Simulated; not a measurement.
**KScS2O8: a trial structure relaxed**

Aim: relax KScS2O8 from this start, structure listed in a database for this formula (C2/m, No. 12), and see where it ends.

Computed with an electronic-structure code (DFT PBE, scalar-relativistic, plane waves, PAW, unless a step's input says otherwise).

## 1. The system as given

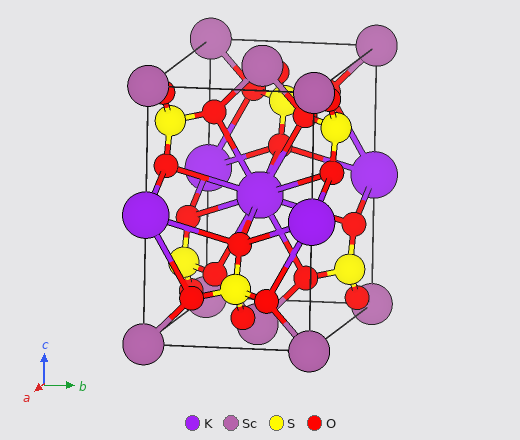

The starting structure, seen slightly off an axis (potassium purple, scandium pink, sulfur yellow, oxygen red). Atoms on the faces are drawn again on the opposite ones. The cell drawn here is the conventional one.

Coordinates:

```cif
data_structure
_symmetry_space_group_name_H-M 'P 1'
_symmetry_Int_Tables_number 1
_cell_length_a 5.0442
_cell_length_b 5.0442
_cell_length_c 8.1828
_cell_angle_alpha 93.938
_cell_angle_beta 93.938
_cell_angle_gamma 64.308
_cell_volume 187.00
loop_
_atom_site_label
_atom_site_type_symbol
_atom_site_fract_x
_atom_site_fract_y
_atom_site_fract_z
_atom_site_occupancy
K1 K 0.00000 0.00000 0.50000 1
Sc1 Sc 0.00000 0.00000 0.00000 1
S1 S 0.36947 0.36947 0.20248 1
S2 S 0.63053 0.63053 0.79752 1
O1 O 0.31353 0.31353 0.36620 1
O2 O 0.68647 0.68647 0.63380 1
O3 O 0.24350 0.69541 0.18034 1
O4 O 0.75650 0.30459 0.81966 1
O5 O 0.30459 0.75650 0.81966 1
O6 O 0.69541 0.24350 0.18034 1
O7 O 0.24015 0.24015 0.06890 1
O8 O 0.75985 0.75985 0.93110 1
```

## 2. A first look at the start

Input file input.yaml:

```yaml
crystal:
  lattice:
    - [4.2705055594, -2.684489, 0.0]
    - [4.2705055594, 2.684489, 0.0]
    - [-0.6637253053, 0.0, 8.1558233215]
  atoms:
    - { symbol: K, position: [0.0, 0.0, 0.5] }
    - { symbol: Sc, position: [0.0, 0.0, 0.0] }
    - { symbol: S, position: [0.36947, 0.36947, 0.202478] }
    - { symbol: S, position: [0.63053, 0.63053, 0.797522] }
    - { symbol: O, position: [0.313532, 0.313532, 0.366198] }
    - { symbol: O, position: [0.686468, 0.686468, 0.633802] }
    - { symbol: O, position: [0.243498, 0.695409, 0.180339] }
    - { symbol: O, position: [0.756502, 0.304591, 0.819661] }
    - { symbol: O, position: [0.304591, 0.756502, 0.819661] }
    - { symbol: O, position: [0.695409, 0.243498, 0.180339] }
    - { symbol: O, position: [0.24015, 0.24015, 0.068903] }
    - { symbol: O, position: [0.75985, 0.75985, 0.931097] }
basis:
  ecutwfc: 420
kpoints:
  mp_grid: { grid: [4, 4, 2] }
hamiltonian:
  xc: pbe
scf:
  occupations: { method: gaussian, width: 0.1 }
  lower_state_search: "off"
output:
  forces: true
  stress: true
  eigenvalues: true
```

On the command line:

```sh
> dft run input.yaml --threads 1 --pin off --max-ram 2560MiB --backend cpu --events-out ev --progress --plain --runs-dir out
```

Standard output:

```text
Warning: RAYON_NUM_THREADS=1 ignored (pool sized by the plan → 1); use --threads N
Engine: dft, aarch64-unknown-linux-gnu
Pseudopotentials: kind: paw
Pseudopotential: K, paw, valence charge 9, recommended cutoff 420 eV (normal), K.paw
Pseudopotential: Sc, paw, valence charge 11, recommended cutoff 420 eV (normal), Sc.paw
Pseudopotential: S, paw, valence charge 6, recommended cutoff 420 eV (normal), S.paw
Pseudopotential: O, paw, valence charge 6, recommended cutoff 420 eV (normal), O.paw
Functional definition: PBE
  parameter kappa = 0.804
  parameter beta = 0.06672455060314922
  exchange = pbe_x(kappa = kappa, mu = beta*pi^2/3)
  correlation = pbe_c(beta = beta)
Crystal: 12 atoms, lattice volume = 186.999 Å³
Basis set: ecut = 420 eV, 3667 PW (Γ), exchange–correlation on 72×72×120 points (8 copies of the dense FFT grid, shifted against one another)
Bands: 52, of which v1, the nominal top of the filled ones, is band 40 counted from 1 (39 counted from 0)
Symmetry: 4 space group operations
Space group: C2/m (ITA 12), of the structure as read, at distance tolerance 5.7e-5 Å
k-points: 14 of 32
Non-local potential: K, projectors of the file, l = 0: 3, l = 1: 2, l = 2: 2
Non-local potential: Sc, projectors of the file, l = 0: 3, l = 1: 2, l = 2: 3, l = 3: 1
Non-local potential: S, projectors of the file, l = 0: 2, l = 1: 2, l = 2: 2
Non-local potential: O, projectors of the file, l = 0: 2, l = 1: 2, l = 2: 1
PAW form: soft (Blöchl's): semilocal exchange-correlation on the pseudo side does not see the compensation charge
PAW one-centre angular grid: K, 110 points (default); XC on 64 Gauss nodes
PAW one-centre angular grid: Sc, 590 points (default); XC on 64 Gauss nodes
PAW one-centre angular grid: S, 110 points (default); XC on 64 Gauss nodes
PAW one-centre angular grid: O, 110 points (default); XC on 64 Gauss nodes
Initial density: superposition of atomic densities (neutral atoms: chi_scale 0, normalization atom), corrected by the library's trained network
Initial wavefunctions: pseudopotential atomic-orbital guess
Functional: x = pbe(κ = 0.804, μ = 0.2195149727645171), c = pbe(β = 0.06672455060314922)
SCF iter   1: F=—  HF=-10021.795759 eV  |F-HF|=—  |Δ(HF+E_count)|=         —  Δρ=1.71e-3  dr2=2.74e-3  ethr=1.77e-3  ⟨swp⟩=7.6  Hψ=3527  notcnv=0  defer=23
preconditioner: auto → Resta (q_TF=auto, 2.368 Å⁻¹)  ε∞=3.3  [insulator: Δε(μ)=4.270 eV  Ē_g=15.030 eV  σ=0.100 eV  W_gap=1.00  n_scr=38 (ndim 8)  ℏωp=22.7 eV  f_vac=0.213  D(μ)=0.00/eV (n_scr^D=0)  ε∞_Penn≈3.3]
SCF iter   2: F=—  HF=-10021.785838 eV  |F-HF|=—  |Δ(HF+E_count)|=   9.92e-3  Δρ=8.35e-4  dr2=7.88e-4  ethr=3.43e-6  ⟨swp⟩=2.0  Hψ=1385  notcnv=0  defer=25
SCF iter   3: F=—  HF=-10021.793310 eV  |F-HF|=—  |Δ(HF+E_count)|=   7.47e-3  Δρ=3.57e-4  dr2=2.10e-4  ethr=9.85e-7  ⟨swp⟩=2.0  Hψ=1129  notcnv=0
automatic band count: iteration 3 solves 47 bands in place of 52: the levels show a gap, and the empty bands left out lie too high to hold charge; the band table lists the bands solved (type scf.n_extra_bands for more)
SCF iter   4: F=—  HF=-10021.793348 eV  |F-HF|=—  |Δ(HF+E_count)|=   3.73e-5  Δρ=9.59e-5  dr2=1.79e-5  ethr=2.62e-7  ⟨swp⟩=2.0  Hψ=1048  notcnv=0
SCF iter   5: F=—  HF=-10021.793534 eV  |F-HF|=—  |Δ(HF+E_count)|=   1.86e-4  Δρ=3.60e-5  dr2=3.82e-6  ethr=2.24e-8  ⟨swp⟩=2.0  Hψ=976  notcnv=0
SCF iter   6: F=—  HF=-10021.793535 eV  |F-HF|=—  |Δ(HF+E_count)|=   1.54e-6  Δρ=1.29e-5  dr2=2.46e-7  ethr=4.78e-9  ⟨swp⟩=2.0  Hψ=955  notcnv=0
SCF iter   7: F=-10021.793535 eV  HF=-10021.793535 eV  |F-HF|=1.45e-8  |Δ(HF+E_count)|=   9.47e-8  Δρ=6.59e-6  dr2=6.31e-8  ethr=1.25e-10  ⟨swp⟩=10.6  Hψ=2721  notcnv=0
SCF 1 converged in 7 iterations: F = -10021.793535 eV  dr2 = 6.31e-8
SCF converged after 7 iterations
Free energy (F): -10021.793535 eV
Harris-Foulkes:  -10021.793535 eV  (|F-HF|=1.45e-8)
Internal energy: -10021.793535 eV  (E = F + TS)
E sigma→0 (E₀):  -10021.793535 eV
Fermi energy:    4.438186 eV
--- Per-component energies (eV) ---
  E_band       = -665.957992
  E_kinetic    = 2165.624280
  E_local      = -6767.795843  (includes V_loc(G=0)·N_el)
  E_nonlocal   = 525.975257
  E_hartree    = 2541.156638
  E_xc         = -1028.461669
  E_vxc        = -1228.526033  (∫ρ·V_xc dr)
  E_paw        = -4205.241067  (= ΣΔE_a)
  E_vpaw       = -443.572458  (= ΣTr[D̂ρ^β])
  E_aug_tail   = 0.019868  (compensation charges beyond the density's cutoff)
  E_ewald      = -3253.071000
  E_smearing   = -0.000000  (= −TS)
  E_closure    = -0.000000  (closes the sum)
  Σ components = -10021.793535   (vs F -10021.793535, Δ=0.00e0)
--- Forces (eV/Å), atoms counted from 1 ---
  atom   1  K     -0.00000000     0.00000000     0.00000000
  atom   2  Sc     0.00000000     0.00000000     0.00000000
  atom   3  S     -0.05426962     0.00000000     0.17435267
  atom   4  S      0.05426962    -0.00000000    -0.17435267
  atom   5  O     -0.07287862     0.00000000     0.18377901
  atom   6  O      0.07287862    -0.00000000    -0.18377901
  atom   7  O      0.12370801     0.23491443    -0.00162838
  atom   8  O     -0.12370801    -0.23491443     0.00162838
  atom   9  O     -0.12370801     0.23491443     0.00162838
  atom  10  O      0.12370801    -0.23491443    -0.00162838
  atom  11  O     -0.33865331    -0.00000000    -0.13526931
  atom  12  O      0.33865331     0.00000000     0.13526931
  max |Σ_I F_I| component: 5.55e-17 eV/Å
--- Stress (GPa, compression-positive) ---
        0.508772       0.000000       0.110309
        0.000000       0.703243       0.000000
        0.110311       0.000000       0.801320
  P = ⅓ Tr σ = 0.6711 GPa (6.711 kbar)
--- Band table (eV; the first three rows and the last of 14) ---
  k-point 0: bands = ["-45.7614", "-24.9695", "-24.4712", "-24.4348", "-24.3871", "-20.4338", "-20.2922", "-16.3148", "-16.1963", "-16.1071", "-16.0982", "-16.0919", "-16.0046", "-8.4940", "-8.4461", "-8.4369", "-6.8295", "-6.1360", "-4.1910", "-4.1296", "-3.8480", "-3.6492", "-3.3366", "-3.0400", "-1.2229", "-0.8241", "-0.7165", "-0.4244", "-0.1914", "-0.0044", "0.1913", "0.3338", "0.4547", "0.4825", "1.6779", "1.8105", "1.9534", "1.9621", "2.1850", "2.2573", "6.6757", "6.8970", "7.0309", "8.1703", "8.5052", "9.0849", "10.4290"]
  k-point 1: bands = ["-45.7614", "-24.9697", "-24.4709", "-24.4347", "-24.3871", "-20.4329", "-20.2935", "-16.3102", "-16.1975", "-16.1066", "-16.0971", "-16.0908", "-16.0109", "-8.5022", "-8.4461", "-8.4390", "-6.7488", "-6.2189", "-4.1764", "-4.1231", "-3.8687", "-3.6583", "-3.2356", "-3.1485", "-1.2163", "-0.7710", "-0.5343", "-0.4570", "-0.2363", "0.0769", "0.0874", "0.2992", "0.4005", "0.4211", "1.7394", "1.8487", "1.8792", "1.8933", "2.1757", "2.3044", "6.6933", "6.9051", "7.0376", "8.5113", "8.8920", "9.1139", "9.2843"]
  k-point 2: bands = ["-45.7613", "-24.9688", "-24.4668", "-24.4379", "-24.3927", "-20.3848", "-20.3158", "-16.3061", "-16.2101", "-16.1621", "-16.1250", "-16.0541", "-16.0276", "-8.4838", "-8.4564", "-8.4395", "-6.5435", "-6.2101", "-4.1973", "-4.0552", "-3.8644", "-3.6957", "-3.1853", "-3.0391", "-1.1451", "-0.8383", "-0.5787", "-0.3271", "-0.1835", "-0.0646", "0.0136", "0.0731", "0.3348", "0.3446", "1.6932", "1.7866", "1.8013", "1.9538", "2.0036", "2.1268", "6.8592", "6.9470", "7.0933", "8.5287", "8.6260", "8.8985", "10.8274"]
  k-point 13: bands = ["-45.7613", "-24.9681", "-24.4608", "-24.4533", "-24.3886", "-20.3592", "-20.3053", "-16.2774", "-16.2279", "-16.2033", "-16.1229", "-16.1062", "-16.0409", "-8.4996", "-8.4560", "-8.4463", "-6.4273", "-6.1386", "-4.4805", "-3.8264", "-3.6524", "-3.4506", "-3.2836", "-2.9732", "-1.0045", "-0.8233", "-0.5826", "-0.5080", "-0.3527", "-0.2679", "0.1011", "0.1304", "0.1610", "0.1619", "1.3464", "1.7789", "1.8114", "2.0540", "2.0961", "2.2351", "6.5711", "6.8065", "7.2105", "8.5310", "9.0883", "10.5360", "10.7418"]
```

Wall time 9.7 s (1 thread of Arm Neoverse V1, shared host); peak memory 0.46 GiB.

The probe gives pressure 0.7 GPa, largest force 0.36 eV/Å, gap on this mesh 4.27 eV. By this gap the next run takes a mesh of 6×6×4 and a smearing of 0.02 eV.

[end of part 1 of 2]
